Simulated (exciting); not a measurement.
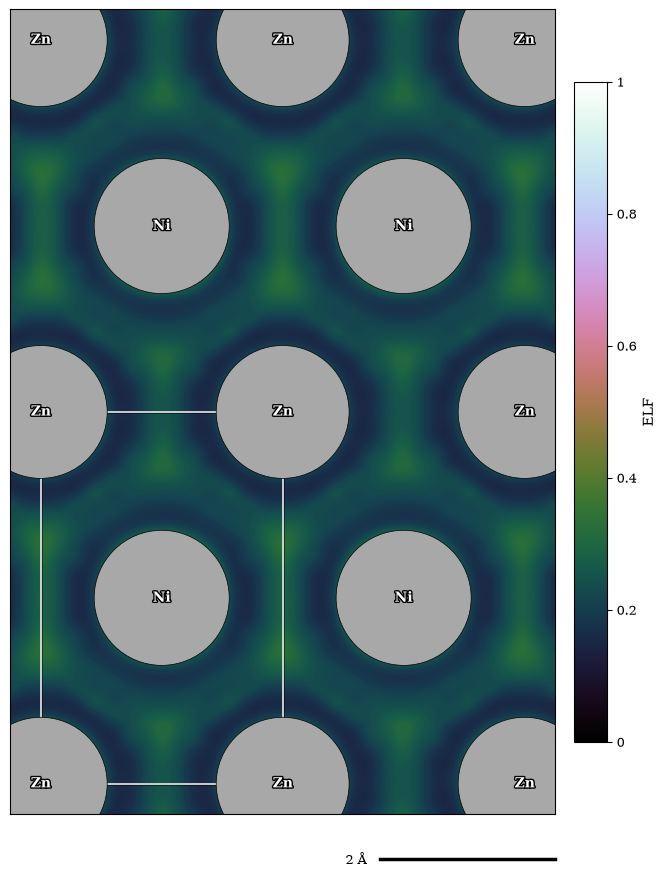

The picture shows: ZnNi. ELF on the (011) plane of the conventional cell. Grey discs cover the atomic cores.

Space group P4/mmm; spin-polarised.

Computed with exciting, Kohn-Sham DFT of a periodic cell, LDA-VWN, all-electron LAPW+lo, shipped species files.

The calculation treats all electrons.

```
Zn Ni
1.0
     2.75418    0.00000    0.00000
     0.00000    2.75418    0.00000
     0.00000    0.00000    3.21400
Zn Ni
1 1
Cartesian
  1.3771 1.3771 1.6070
  0.0000 0.0000 0.0000
```

Read the bonding off the picture.

Answer. Atoms in the plane: Zn and Ni.
Zn–Ni (2.52 Å): the ELF is about 0.20 at the midpoint: no shared electron pair shows on this line.
Zn–Zn (2.75 Å): the ELF is about 0.25 at the midpoint; no localised pair shows between them.
Ni–Ni (2.75 Å): the ELF is about 0.30 at the midpoint; no shared electron pair shows on this line.

Time and hardware: the exciting run behind this (2 atoms in its input) took 7.2 min (wall time) on one thread of Arm Neoverse N1. Launch command: `OMP_NUM_THREADS=1 exciting_smp`. The host was shared with other jobs, which can slow a run.
